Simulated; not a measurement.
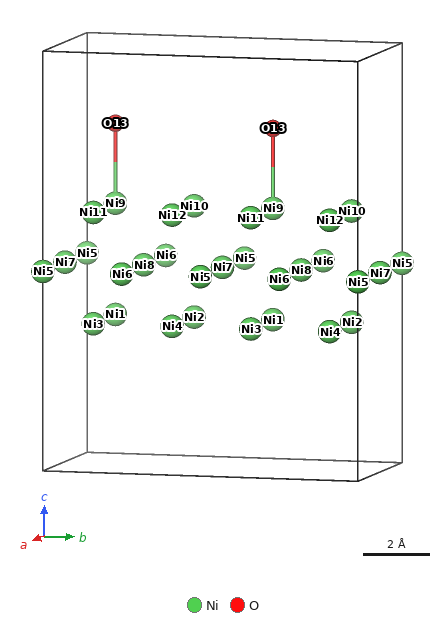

**Figure 1.** The structure (ball-and-stick view of the 1 × 2 repeat of the cell, with the vacuum cut short, seen slightly off an axis; atoms are numbered from 1 in the order of the input).

## Single-point calculation, with input and output: Ni$_{12}$O (part 1 of 2)

Ni$_{12}$O (slab, 13 atoms in the cell), computed with DFT PBE, scalar-relativistic, plane waves, PAW, PAW set soft_1, spin-polarised.

The structure derives from an entry of the Crystallography Open Database. Figures and captions count atoms from 1; the log counts them from 0 in places.

Log:
```
Engine: dft, aarch64-unknown-linux-gnu
Pseudopotentials: kind: paw
Pseudopotential: Ni, paw, valence charge 18, recommended cutoff 420 eV (normal), [file]
Pseudopotential: O, paw, valence charge 6, recommended cutoff 420 eV (normal), [file]
Functional definition: PBE
  parameter kappa = 0.804
  parameter beta = 0.06672455060314922
  exchange = pbe_x(kappa = kappa, mu = beta*pi^2/3)
  correlation = pbe_c(beta = beta)
Crystal: 13 atoms, lattice volume = 505.444 Å³
Basis set: ecut = 420 eV, 9889 PW (Γ), exchange–correlation on 72×72×288 points (8 copies of the dense FFT grid, shifted against one another)
Bands: 141, of which v1, the nominal top of the filled ones, is band 111 counted from 1 (110 counted from 0)
Symmetry: 8 space group operations
k-points: 10 of 36
Non-local potential: Ni, projectors of the file, l = 0: 3, l = 1: 2, l = 2: 3, l = 3: 1
Non-local potential: O, projectors of the file, l = 0: 2, l = 1: 2, l = 2: 1
PAW form: soft (Blöchl's): semilocal exchange-correlation on the pseudo side does not see the compensation charge
PAW one-centre angular grid: Ni, 590 points (default); XC on 64 Gauss nodes
PAW one-centre angular grid: O, 110 points (default); XC on 64 Gauss nodes
Initial density: superposition of atomic densities (neutral atoms: chi_scale 0, normalization atom)
Starting moments: Σ|m| = 11.84 μB on 13 of 13 sites
Initial wavefunctions: pseudopotential atomic-orbital guess
Functional: x = pbe(κ = 0.804, μ = 0.2195149727645171), c = pbe(β = 0.06672455060314922)
SCF iter   1: F=—  HF=-70622.832768 eV  |F-HF|=—  |Δ(HF+E_count)|=         —  Δρ=2.78e-2 (↑1.58e-2 ↓2.78e-2)  dr2=1.10e1  dr2_m=1.53e0  M=12.093 μB ∫|m|=12.660 μB  β_m=1.00  ethr=3.10e-3  p=-0.000 e·Å  D=-2.75e-6 V/Å  ΔV_dip=0.00 eV  dr2_dipole=3.24e-1  V_vac-E_F(+/−)=7.14/7.14 eV  ⟨swp⟩=10.2  Hψ=14924  notcnv=0  defer=124
Mixer restart at iter 1: flushing history
efield: sawtooth ramp at fractional position 0.8195 (placed from the atoms, in the widest stretch of the axis that holds none; the zero of the levels goes with the place), width 0.0400; the density the first Hamiltonian is built on has a dipole p = -0.000 e·Å; the dipole correction subtracts the counter field D = -2.75e-6 V/Å, which shifts the + side's vacuum level by +0.00 eV against the − side's; the planar-averaged density in the ramp window peaks in size at 7.2e-6 e/Å³
preconditioner: auto → LDOS  [metal: Δε(μ)=0.019 eV  Ē_g=7.364 eV  σ=0.100 eV  W_gap=0.11  n_scr=110 (ndim 8)  ℏωp=18.5 eV  f_vac=0.635  D(μ)=18.67/eV (n_scr^D=140)]
spin=Collinear: LDOS preconditioning applied to the charge; magnetization (m = ρ↑ − ρ↓) channel mixes plain (no charge-response kernel on spin).
SCF iter   2: F=—  HF=-70624.619976 eV  |F-HF|=—  |Δ(HF+E_count)|=    1.79e0  Δρ=9.70e-3 (↑7.50e-3 ↓9.70e-3)  dr2=1.78e0  dr2_m=8.18e-2  M=11.425 μB ∫|m|=12.473 μB  β_m=0.33  ethr=3.10e-3  p=-0.094 e·Å  D=-3.37e-2 V/Å  ΔV_dip=0.69 eV  dr2_dipole=3.17e-1  V_vac-E_F(+/−)=6.81/6.12 eV  ⟨swp⟩=2.6  Hψ=4675  notcnv=0  defer=363
density mixer auto → msr1: a metal under ldos (density of states about μ 3.55 of a free-electron gas's, 110 screened modes)
SCF iter   3: F=—  HF=-70628.799838 eV  |F-HF|=—  |Δ(HF+E_count)|=    4.18e0  Δρ=6.00e-3 (↑4.70e-3 ↓6.00e-3)  dr2=6.32e-1  dr2_m=7.20e-2  M=11.180 μB ∫|m|=12.351 μB  β_m=0.43  ethr=8.04e-4  p=-0.149 e·Å  D=-5.33e-2 V/Å  ΔV_dip=1.09 eV  dr2_dipole=1.87e-1  V_vac-E_F(+/−)=6.74/5.65 eV  ⟨swp⟩=3.0  Hψ=4556  notcnv=0  defer=363
SCF iter   4: F=—  HF=-70631.536734 eV  |F-HF|=—  |Δ(HF+E_count)|=    2.74e0  Δρ=7.10e-3 (↑2.84e-3 ↓7.10e-3)  dr2=3.70e-1  dr2_m=6.63e-2  M=10.872 μB ∫|m|=12.094 μB  β_m=0.62  ethr=2.85e-4  p=-0.203 e·Å  D=-7.26e-2 V/Å  ΔV_dip=1.48 eV  dr2_dipole=7.38e-2  V_vac-E_F(+/−)=6.79/5.31 eV  ⟨swp⟩=2.1  Hψ=4350  notcnv=0  defer=369
SCF iter   5: F=—  HF=-70632.953947 eV  |F-HF|=—  |Δ(HF+E_count)|=    1.42e0  Δρ=4.23e-3 (↑2.08e-3 ↓4.23e-3)  dr2=6.90e-2  dr2_m=2.66e-2  M=10.593 μB ∫|m|=11.792 μB  β_m=0.76  ethr=1.66e-4  p=-0.266 e·Å  D=-9.53e-2 V/Å  ΔV_dip=1.94 eV  dr2_dipole=2.77e-3  V_vac-E_F(+/−)=6.98/5.04 eV  ⟨swp⟩=2.5  Hψ=5295  notcnv=0  defer=369
SCF iter   6: F=—  HF=-70633.069832 eV  |F-HF|=—  |Δ(HF+E_count)|=   1.16e-1  Δρ=4.03e-3 (↑1.33e-3 ↓4.03e-3)  dr2=7.66e-2  dr2_m=1.29e-2  M=10.415 μB ∫|m|=11.624 μB  β_m=0.84  ethr=3.11e-5  p=-0.282 e·Å  D=-1.01e-1 V/Å  ΔV_dip=2.06 eV  dr2_dipole=1.28e-3  V_vac-E_F(+/−)=7.04/4.98 eV  ⟨swp⟩=2.0  Hψ=4781  notcnv=0  defer=372
SCF iter   7: F=—  HF=-70633.090630 eV  |F-HF|=—  |Δ(HF+E_count)|=   2.08e-2  Δρ=9.50e-4 (↑8.46e-4 ↓9.50e-4)  dr2=7.57e-3  dr2_m=1.03e-3  M=10.331 μB ∫|m|=11.550 μB  β_m=0.77  ethr=3.11e-5  p=-0.304 e·Å  D=-1.09e-1 V/Å  ΔV_dip=2.22 eV  dr2_dipole=5.28e-4  V_vac-E_F(+/−)=7.07/4.85 eV  ⟨swp⟩=2.0  Hψ=4373  notcnv=0  defer=372
SCF iter   8: F=—  HF=-70633.090572 eV  |F-HF|=—  |Δ(HF+E_count)|=   5.87e-5  Δρ=6.84e-4 (↑4.68e-4 ↓6.84e-4)  dr2=3.23e-3  dr2_m=3.19e-4  M=10.350 μB ∫|m|=11.574 μB  β_m=0.66  ethr=3.41e-6  p=-0.299 e·Å  D=-1.07e-1 V/Å  ΔV_dip=2.19 eV  dr2_dipole=3.09e-6  V_vac-E_F(+/−)=7.05/4.86 eV  ⟨swp⟩=3.0  Hψ=5776  notcnv=0  defer=372
SCF iter   9: F=—  HF=-70633.089906 eV  |F-HF|=—  |Δ(HF+E_count)|=   6.66e-4  Δρ=1.84e-4 (↑1.28e-4 ↓1.84e-4)  dr2=2.26e-4  dr2_m=6.26e-5  M=10.351 μB ∫|m|=11.578 μB  β_m=0.79  ethr=1.45e-6  p=-0.300 e·Å  D=-1.07e-1 V/Å  ΔV_dip=2.19 eV  dr2_dipole=7.34e-9  V_vac-E_F(+/−)=7.05/4.86 eV  ⟨swp⟩=2.2  Hψ=4068  notcnv=0  defer=372
SCF iter  10: F=—  HF=-70633.089955 eV  |F-HF|=—  |Δ(HF+E_count)|=   4.89e-5  Δρ=6.18e-5 (↑4.89e-5 ↓6.18e-5)  dr2=2.90e-5  dr2_m=3.17e-6  M=10.348 μB ∫|m|=11.579 μB  β_m=0.71  ethr=1.02e-7  p=-0.301 e·Å  D=-1.08e-1 V/Å  ΔV_dip=2.20 eV  dr2_dipole=1.33e-7  V_vac-E_F(+/−)=7.04/4.85 eV  ⟨swp⟩=2.0  Hψ=4497  notcnv=0  defer=372
SCF iter  11: F=—  HF=-70633.089952 eV  |F-HF|=—  |Δ(HF+E_count)|=   2.84e-6  Δρ=1.55e-5 (↑8.92e-6 ↓1.55e-5)  dr2=2.16e-6  dr2_m=1.78e-7  M=10.348 μB ∫|m|=11.580 μB  β_m=0.79  ethr=1.30e-8  p=-0.301 e·Å  D=-1.08e-1 V/Å  ΔV_dip=2.20 eV  dr2_dipole=2.40e-7  V_vac-E_F(+/−)=7.04/4.85 eV  ⟨swp⟩=2.8  Hψ=5721  notcnv=0  defer=372
SCF iter  12: F=—  HF=-70639.375724 eV  |F-HF|=—  |Δ(HF+E_count)|=         —  Δρ=1.19e-1 (↑1.19e-1 ↓1.19e-1)  dr2=8.62e-3  dr2_m=6.55e1  M=-6.436 μB ∫|m|=9.184 μB  β_m=1.00  ethr=9.75e-10  p=-0.301 e·Å  D=-1.08e-1 V/Å  ΔV_dip=2.20 eV  dr2_dipole=6.76e-4  V_vac-E_F(+/−)=7.07/4.87 eV  ⟨swp⟩=2.4  Hψ=4427  notcnv=0  defer=372
Mixer restart at iter 12: flushing history
SCF iter  13: F=—  HF=-70632.894756 eV  |F-HF|=—  |Δ(HF+E_count)|=    6.48e0  Δρ=1.28e-2 (↑1.05e-2 ↓1.28e-2)  dr2=1.94e-2  dr2_m=6.28e-1  M=-7.030 μB ∫|m|=10.181 μB  β_m=0.79  ethr=2.25e-5  p=-0.299 e·Å  D=-1.07e-1 V/Å  ΔV_dip=2.18 eV  dr2_dipole=5.19e-5  V_vac-E_F(+/−)=7.06/4.87 eV  ⟨swp⟩=4.1  Hψ=6913  notcnv=0  defer=374
SCF iter  14: F=—  HF=-70632.901804 eV  |F-HF|=—  |Δ(HF+E_count)|=   7.05e-3  Δρ=8.54e-3 (↑8.54e-3 ↓3.76e-3)  dr2=7.06e-2  dr2_m=1.71e-1  M=-7.288 μB ∫|m|=10.674 μB  β_m=0.89  ethr=8.72e-6  p=-0.303 e·Å  D=-1.08e-1 V/Å  ΔV_dip=2.21 eV  dr2_dipole=2.07e-4  V_vac-E_F(+/−)=7.07/4.86 eV  ⟨swp⟩=2.6  Hψ=6019  notcnv=0  defer=370
SCF iter  15: F=—  HF=-70633.221713 eV  |F-HF|=—  |Δ(HF+E_count)|=   3.20e-1  Δρ=1.03e-2 (↑1.03e-2 ↓9.58e-3)  dr2=1.06e0  dr2_m=4.50e-3  M=-7.150 μB ∫|m|=10.691 μB  β_m=0.61  ethr=8.72e-6  p=-0.303 e·Å  D=-1.08e-1 V/Å  ΔV_dip=2.21 eV  dr2_dipole=4.28e-6  V_vac-E_F(+/−)=7.06/4.85 eV  ⟨swp⟩=4.0  Hψ=6914  notcnv=0  defer=370  recentre
SCF iter  16: F=—  HF=-70632.881912 eV  |F-HF|=—  |Δ(HF+E_count)|=   3.40e-1  Δρ=8.42e-4 (↑8.42e-4 ↓4.96e-4)  dr2=2.05e-3  dr2_m=1.43e-3  M=-7.358 μB ∫|m|=10.966 μB  β_m=0.80  ethr=8.72e-6  p=-0.306 e·Å  D=-1.09e-1 V/Å  ΔV_dip=2.23 eV  dr2_dipole=4.19e-6  V_vac-E_F(+/−)=7.09/4.85 eV  ⟨swp⟩=3.4  Hψ=6931  notcnv=0  defer=370
SCF iter  17: F=—  HF=-70632.881813 eV  |F-HF|=—  |Δ(HF+E_count)|=         —  Δρ=3.04e-4 (↑3.04e-4 ↓2.96e-4)  dr2=7.53e-4  dr2_m=1.96e-4  M=-7.357 μB ∫|m|=10.982 μB  ethr=9.22e-7  p=-0.307 e·Å  D=-1.10e-1 V/Å  ΔV_dip=2.24 eV  dr2_dipole=1.11e-5  V_vac-E_F(+/−)=7.10/4.85 eV  ⟨swp⟩=3.0  Hψ=5741  notcnv=0  defer=370
Mixer restart at iter 17: flushing history
SCF iter  18: F=—  HF=-70633.089955 eV  |F-HF|=—  |Δ(HF+E_count)|=         —  Δρ=2.02e-5 (↑5.59e-6 ↓2.02e-5)  dr2=3.13e-6  dr2_m=3.13e-7  M=10.349 μB ∫|m|=11.580 μB  β_m=0.80  ethr=9.75e-10  p=-0.301 e·Å  D=-1.08e-1 V/Å  ΔV_dip=2.20 eV  dr2_dipole=4.23e-7  V_vac-E_F(+/−)=7.04/4.85 eV  ⟨swp⟩=4.6  Hψ=7762  notcnv=0  defer=325
SCF iter  19: F=—  HF=-70633.089955 eV  |F-HF|=—  |Δ(HF+E_count)|=   2.47e-7  Δρ=2.82e-5 (↑8.72e-6 ↓2.82e-5)  dr2=4.40e-6  dr2_m=5.97e-7  M=10.348 μB ∫|m|=11.580 μB  β_m=0.58  ethr=9.75e-10  p=-0.301 e·Å  D=-1.08e-1 V/Å  ΔV_dip=2.20 eV  dr2_dipole=1.75e-7  V_vac-E_F(+/−)=7.04/4.85 eV  ⟨swp⟩=2.0  Hψ=5321  notcnv=0  defer=326
SCF iter  20: F=—  HF=-70633.089955 eV  |F-HF|=—  |Δ(HF+E_count)|=   1.58e-7  Δρ=7.82e-6 (↑1.80e-6 ↓7.82e-6)  dr2=4.11e-7  dr2_m=8.55e-8  M=10.349 μB ∫|m|=11.580 μB  β_m=0.64  ethr=9.75e-10  p=-0.301 e·Å  D=-1.08e-1 V/Å  ΔV_dip=2.20 eV  dr2_dipole=4.33e-8  V_vac-E_F(+/−)=7.04/4.85 eV  ⟨swp⟩=2.0  Hψ=4856  notcnv=0  defer=325
SCF iter  21: F=—  HF=-70633.089955 eV  |F-HF|=—  |Δ(HF+E_count)|=   1.15e-7  Δρ=5.84e-6 (↑2.30e-6 ↓5.84e-6)  dr2=2.12e-7  dr2_m=2.63e-8  M=10.349 μB ∫|m|=11.580 μB  β_m=0.64  ethr=1.85e-10  p=-0.301 e·Å  D=-1.08e-1 V/Å  ΔV_dip=2.20 eV  dr2_dipole=3.53e-9  V_vac-E_F(+/−)=7.04/4.85 eV  ⟨swp⟩=2.2  Hψ=4107  notcnv=0  defer=325
SCF iter  22: F=—  HF=-70633.089955 eV  |F-HF|=—  |Δ(HF+E_count)|=   5.04e-8  Δρ=1.21e-6 (↑8.68e-7 ↓1.21e-6)  dr2=1.45e-8  dr2_m=1.39e-9  M=10.349 μB ∫|m|=11.580 μB  β_m=0.58  ethr=9.54e-11  p=-0.301 e·Å  D=-1.08e-1 V/Å  ΔV_dip=2.20 eV  dr2_dipole=2.32e-9  V_vac-E_F(+/−)=7.04/4.85 eV  ⟨swp⟩=2.0  Hψ=3963  notcnv=0  defer=325
SCF iter  23: F=—  HF=-70633.089955 eV  |F-HF|=—  |Δ(HF+E_count)|=   1.41e-8  Δρ=2.93e-6 (↑5.70e-7 ↓2.93e-6)  dr2=1.06e-7  dr2_m=7.15e-9  M=10.349 μB ∫|m|=11.580 μB  β_m=0.56  ethr=6.53e-12  p=-0.301 e·Å  D=-1.08e-1 V/Å  ΔV_dip=2.20 eV  dr2_dipole=2.85e-8  V_vac-E_F(+/−)=7.04/4.85 eV  ⟨swp⟩=2.5  Hψ=5270  notcnv=0  defer=325
iter 24 met the thresholds in force, and the SCF goes on: an eigenvalue changes by 1.35 meV, over its tolerance of 0.50 meV (output.eigenvalues, Limitations)
SCF iter  24: F=-70633.089955 eV  HF=-70633.089955 eV  |F-HF|=6.43e-8  |Δ(HF+E_count)|=   3.85e-8  Δρ=2.34e-6 (↑3.61e-7 ↓2.34e-6)  dr2=6.02e-8  dr2_m=4.71e-9  M=10.349 μB ∫|m|=11.580 μB  β_m=0.54  ethr=6.53e-12  p=-0.301 e·Å  D=-1.08e-1 V/Å  ΔV_dip=2.20 eV  dr2_dipole=1.27e-8  V_vac-E_F(+/−)=7.04/4.85 eV  ⟨swp⟩=21.2  Hψ=24534  notcnv=0
iter 25 met the thresholds in force, and the SCF goes on: an eigenvalue changes by 0.88 meV, over its tolerance of 0.50 meV (output.eigenvalues, Limitations)
SCF iter  25: F=-70633.089955 eV  HF=-70633.089955 eV  |F-HF|=2.87e-8  |Δ(HF+E_count)|=   4.38e-9  Δρ=1.41e-6 (↑2.40e-7 ↓1.41e-6)  dr2=2.43e-8  dr2_m=1.61e-9  M=10.349 μB ∫|m|=11.580 μB  β_m=1.00  ethr=6.53e-12  p=-0.301 e·Å  D=-1.08e-1 V/Å  ΔV_dip=2.20 eV  dr2_dipole=5.40e-9  V_vac-E_F(+/−)=7.04/4.85 eV  ⟨swp⟩=9.2  Hψ=16635  notcnv=0
Mixer restart at iter 25: flushing history
SCF iter  26: F=-70633.089955 eV  HF=-70633.089955 eV  |F-HF|=1.55e-7  |Δ(HF+E_count)|=   6.72e-9  Δρ=1.55e-6 (↑6.05e-7 ↓1.55e-6)  dr2=1.20e-7  dr2_m=1.69e-9  M=10.349 μB ∫|m|=11.580 μB  β_m=1.00  ethr=6.53e-12  p=-0.301 e·Å  D=-1.08e-1 V/Å  ΔV_dip=2.20 eV  dr2_dipole=4.19e-8  V_vac-E_F(+/−)=7.04/4.85 eV  ⟨swp⟩=2.0  Hψ=4026  notcnv=0  κ⁻¹=1.0e0(r=1)
SCF iter  27: F=-70633.089955 eV  HF=-70633.089955 eV  |F-HF|=2.64e-8  |Δ(HF+E_count)|=   5.75e-9  Δρ=8.85e-7 (↑4.84e-7 ↓8.85e-7)  dr2=2.14e-8  dr2_m=8.48e-10  M=10.349 μB ∫|m|=11.580 μB  β_m=1.00  ethr=6.53e-12  p=-0.301 e·Å  D=-1.08e-1 V/Å  ΔV_dip=2.20 eV  dr2_dipole=7.38e-9  V_vac-E_F(+/−)=7.04/4.85 eV  ⟨swp⟩=2.0  Hψ=3904  notcnv=0  κ⁻¹=2.0e-2(r=2)
SCF iter  28: F=-70633.089955 eV  HF=-70633.089955 eV  |F-HF|=3.45e-8  |Δ(HF+E_count)|=  3.64e-10  Δρ=1.68e-6 (↑2.36e-7 ↓1.68e-6)  dr2=3.07e-8  dr2_m=2.49e-9  M=10.349 μB ∫|m|=11.580 μB  ethr=6.53e-12  p=-0.301 e·Å  D=-1.08e-1 V/Å  ΔV_dip=2.20 eV  dr2_dipole=5.38e-9  V_vac-E_F(+/−)=7.04/4.85 eV  ⟨swp⟩=9.2  Hψ=17658  notcnv=0
SCF 1 converged in 28 iterations: F = -70633.089955 eV  dr2 = 3.07e-8
  greatest PAW one-centre occupation: 1.001 electrons in one spin orbital (limit 2), on the Ni atom at site 10 (counted from 0), in its partial waves of l = 1
WARN: The output density's exchange-correlation potential varies sharply where the density is thin. Do not read a vacuum level from v_tot or v_xc, or from such a field of the output density. On a cell that repeats whose density bears no net charge and no dipole along the vacuum's axis use v_es (v_loc + v_h of the components); under efield.dipole_correction with no amplitude use v_es + v_field, which holds any external_charges[].barrier, or the levels of the report's work_function block, which leave it out; under a non-zero efield.amplitude the vacuum is tilted and has no level; on a cell that repeats and bears such a dipole with no correction it is tilted too, and efield.dipole_correction with no amplitude gives each side of its ramp a level where efield: is served; in a cell that repeats whose density bears a net charge (total_charge, or a fill off its count) it is curved and has none; of a slab under crystal.periodic whose density bears no net charge use v_es, which has a level on each side, short of where the two are joined; of another it falls or rises all the way out and has none; of a slab beside external_charges read slab_vacuum_level instead, which it has where they leave it neutral. The grid or the basis barely resolves most such structure, and the values can differ between equally converged runs; as a rule a tighter scf.convergence.dr2_threshold does not remove it. Where the density itself ripples (under the LDA too) a higher basis.ecutwfc lessens it. The files hold the spikes' plane waves up to the density's cutoff. Files: v_tot_of_output_density and the like, and their columns of v_z.tsv (output.write_potential); v_xc_of_output_density and the like, and their columns of v_comp_z.tsv (output.write_potential_components). Measured: with its Gaussian average of σ = 0.25 Å subtracted twice, the exchange-correlation potential is over 0.1 eV at 1522 of the grid points where the equally averaged density (valence and model cores) is under 1e-3 e/Å³, and 1.04 eV at the most among them, at an averaged density of 3.0e-7 e/Å³. The input density's (outcome.potential() and, of a run that writes arrays, v_tot and v_xc) is over 0.1 eV, so measured, at 1527 points of its own thin density, 1.08 eV at the most. See output.write_potential in the manual, Limitations
SCF converged after 28 iterations
an eigenvalue changed by more than its tolerance at an iteration that met the thresholds in force, so the SCF went on 2 times, its first undamped step at iteration 25: the last check found none over its tolerance
Magnetization: 10.3486 μB (116.1743 up, 105.8257 down)
Absolute magnetization: 11.5915 μB (∫|ρ↑−ρ↓|, with the PAW one-centre terms)
Spin contamination: 0.1725 ħ² per cell (⟨S²⟩ above its minimum at these occupations)
Per-site moments (μB) at R_I (Å): [(0.7863482925583501, 1.0105640441390993), (0.7727762429512256, 1.0105640441390993), (0.7727762429512253, 1.0105640441390993), (0.7497654398271868, 1.0105640441390993), (0.7290462093712206, 1.0105550112556976), (0.7290462093712203, 1.0105550112556976), (0.7290462093712202, 1.0105550112556976), (0.7290462093712206, 1.0105550112556976), (0.9329783933194417, 1.0105550112556976), (0.8355676993255101, 1.0105550112556976), (0.8355676993255099, 1.0105550112556976), (0.8053879898768175, 1.0105550112556976), (1.3660721082035072, 1.0106249998344703)]
Free energy (F): -70633.089955 eV
Harris-Foulkes:  -70633.089955 eV  (|F-HF|=3.45e-8)
Internal energy: -70632.984301 eV  (E = F + TS)
E sigma→0 (E₀):  -70633.037128 eV
Entropy (-TS):   -0.105654 eV (-8.127 meV/atom)
Fermi energy:    0.456367 eV
Dipole field:    D = -0.107746 V/Å  (p = -0.300962 e·Å, saw-weighted, corrected)
Work function:   Φ+ = 7.0440 eV   Φ− = 4.8450 eV
Levels:          The Fermi level and band energies are counted from a zero that moves with the ramp; work functions are not
--- Per-component energies (eV) ---
  E_band       = -7228.869951
  E_kinetic    = 4217.371699
  E_local      = -369614.358632  (includes V_loc(G=0)·N_el)
  E_nonlocal   = -1338.987778
  E_hartree    = 184303.433902
  E_xc         = -1408.895603
  E_vxc        = -1815.194976  (∫ρ·V_xc dr)
  E_paw        = -20057.891202  (= ΣΔE_a)
  E_vpaw       = -7258.060998  (= ΣTr[D̂ρ^β])
  E_aug_tail   = 0.012854  (compensation charges beyond the density's cutoff)
  E_efield     = 0.016214  (sawtooth field / dipole correction)
  E_vefield    = -26.582991  (∫n·V_field dr)
  E_ewald      = 133266.314247
  E_smearing   = -0.105654  (= −TS)
  E_closure    = -0.000000  (closes the sum)
  Σ components = -70633.089955   (vs F -70633.089955, Δ=0.00e0)
```

The PBE single point behind this (13 atoms in its input) took 2.3 min of wall time on 8 threads of Arm Neoverse N1, with a peak memory of 3.4 GiB. Launch command: `dft run input.yaml --threads 8 --pin off --max-ram 22528MiB --backend cpu --events-out ev --progress --plain --runs-dir out`. The host was shared with other jobs. The program was a development build.
